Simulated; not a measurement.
**Be3Pd: densities and their changes**

Space group I4/mmm; the calculation finds a residual pressure of about −4 GPa at this fixed cell. The cell comes from a database of computed structures, not from a measurement.

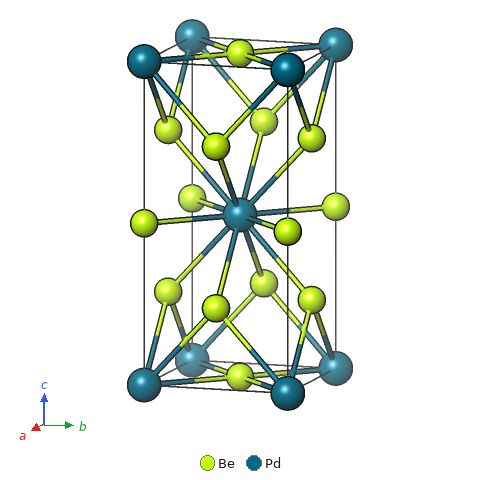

The conventional cell.

Input

```
crystal:
  lattice:
    - [3.320616, 0.0, 0.0]
    - [0.0, 3.320616, 0.0]
    - [-1.660308, -1.660308, 3.601723]
  atoms:
    - { symbol: Be, position: [0.25, 0.75, 0.5] }
    - { symbol: Be, position: [0.75, 0.25, 0.5] }
    - { symbol: Be, position: [0.5, 0.5, 0.0] }
    - { symbol: Pd, position: [0.0, 0.0, 0.0] }
basis:
  ecutwfc: 420
  fft_grid_basis: typed
kpoints:
  mp_grid: { grid: [12, 12, 12] }
hamiltonian:
  xc: pbesol
  pseudopotentials: { kind: paw }
scf:
  occupations: { method: gaussian, width: 0.05 }
output:
  forces: true
  stress: true
  eigenvalues: true
  bader: true
  write_density: true
  volumetric_format: npy
  elf: true
```

Command:

```sh
dft run input.yaml --threads 1 --pin off --max-ram 2560MiB --backend cpu --events-out ev --progress --plain --runs-dir out
```

The picture shows the conventional cell (a = 3.32 Å, b = 3.32 Å, c = 7.20 Å, α = 90.00°, β = 90.00°, γ = 90.00°).

Theory: DFT PBEsol, scalar-relativistic, plane waves, PAW.

Core electrons are frozen (PAW), so the maps are meaningful between the atoms, not at the nuclei.

## 1. Bonding charge

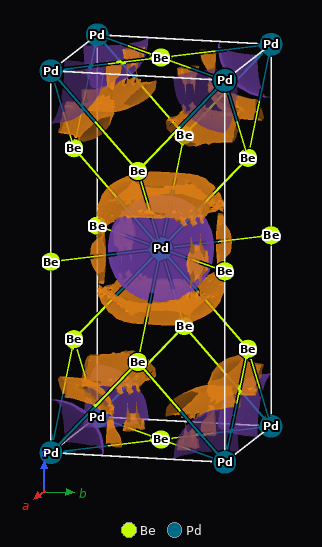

Bonding charge density, ρ(crystal) − Σ ρ(neutral atoms): orange surfaces at +0.04 and purple ones at −0.04 e/Å³, in the conventional cell seen slightly off an axis (the regions close to the nuclei are left out). Cores are masked to 0.7 Å (Be) and 0.9 Å (Pd).

**Describe the bonding charge.**

Be–Be (2.35 Å): Δρ is +0.006 e/Å³ at the midpoint. Be–Pd (2.35 Å): Δρ is +0.03 e/Å³ at the midpoint. Pd–Pd (3.32 Å): Δρ is +0.03 e/Å³ at the midpoint. Over the whole cell, outside the masked cores, the largest gain, 0.05 e/Å³, lies 1.1 Å from a beryllium nucleus and 1.4 Å from a palladium one, and the largest loss lies at the edge of the masked core of Pd. In all about 0.16 e an atom is rearranged against the free atoms. Bader charges: Be +1.20 to +1.36 and Pd −3.75 e. Among metals such charges hang on how the charge between the atoms is shared out.

## 2. Moving an atom

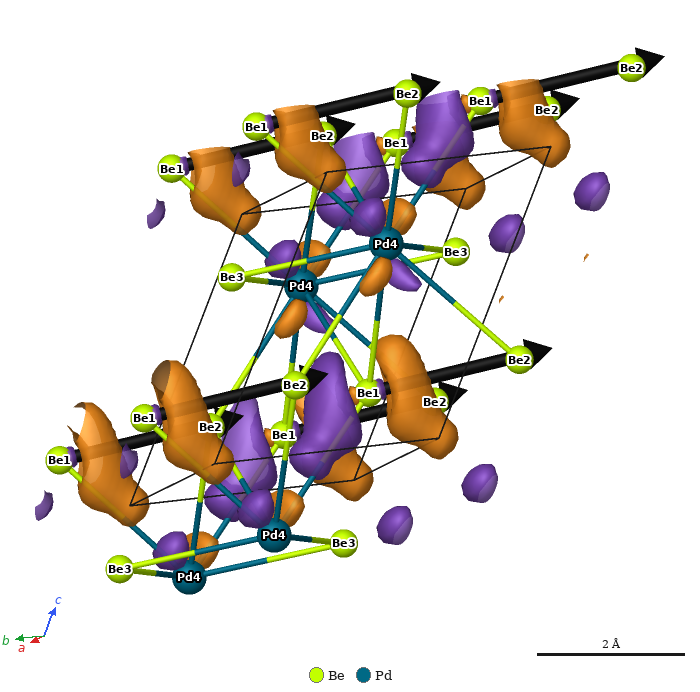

Be1 was moved by 0.05 Å roughly along [−1 −2 0] in the axes of the cell drawn (arrow, not to scale). Change of the density less the rigid motion of the neutral atom's own density: orange surfaces at +0.004 and purple ones at −0.004 e/Å³, in the cell of the calculation (origin moved) seen at an oblique angle.

**How do the electrons respond beyond following the atom?**

About 0.03 e is rearranged in the cell. Outside the cores the largest gain lies at the edge of the masked core of Be, and the largest loss lies there too, on other sides.

**What restoring force does the calculation give for this move?**

The force on it changes by 0.27 eV/Å along the move, against it: a stiffness of about 5.4 eV/Å² for this sublattice shift.

## 3. Change of volume

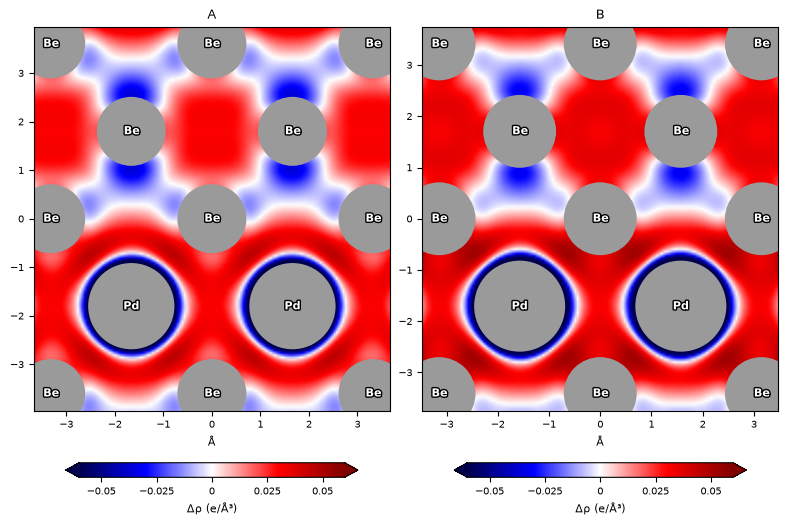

Be3Pd: deformation density on the (010) plane of the conventional cell at two volumes, with the same fractional coordinates and one colour scale. Grey discs cover the cores.

**Which panel is the larger cell, by how much, and what changes?**

A is the larger cell: B has 85 % of the volume of A. From A to B, Pd–Pd goes from 3.32 to 3.15 Å, and Δρ at its midpoint stays at +0.03 e/Å³. The pressure is −4 GPa in A and 29 GPa in B. The rearranged charge is 0.16 e an atom in A and 0.17 e in B.

## 4. Putting it together

The two pressures give a mean stiffness −ΔP/Δln V of about 203 GPa over this range, with the atoms held at their fractional positions.

Run times: 65 s (base cell), 2.4 min (moved atom) and 75 s (scaled cell), on 1 thread of Arm Neoverse N1, on a shared host.
